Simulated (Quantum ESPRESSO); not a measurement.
# Atoms in SrFeO₃

SrFeO₃ in the tetragonal space group P4/mmm, with a = 3.833 Å and c = 3.804 Å. The picture shows the structure after relaxing cell and atoms with PBEsol+U in Quantum ESPRESSO.

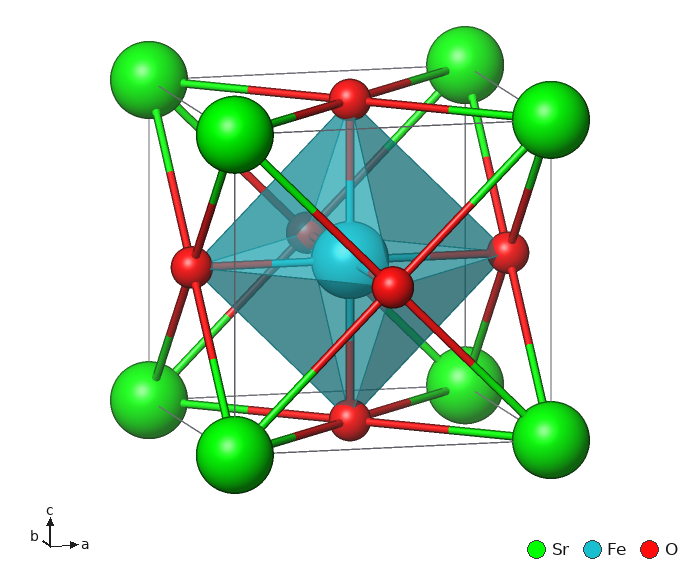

The Fe atoms sit inside the shaded polyhedra. The frame is the conventional cell.

Around each Sr lie twelve O, at the corners of a cuboctahedron, 2.70–2.71 Å away. Around each Fe lie six O, at the corners of an octahedron, 1.90–1.92 Å away. The SrO₁₂ cuboctahedra share faces and corners with one another. The FeO₆ octahedra share corners with one another. Each O is bound to two Fe and four Sr. Taken together, the bonds run through the whole crystal in three dimensions.

The conventional cell holds 1 formula unit in 55.9 Å³, which makes a density of 5.69 g/cm³. Whether SrFeO₃ takes this structure at room conditions isn't tested here.

The run (Quantum ESPRESSO's pw.x, cell relaxation, PBEsol+U, spin-polarised, SrFeO3, 10 atoms, k-mesh 4×6×6, cutoff 612.3 eV) took 6.1 min on 8 MPI ranks of Arm Neoverse V1, shared host.

[This study's Quantum ESPRESSO runs used version 7.5.]
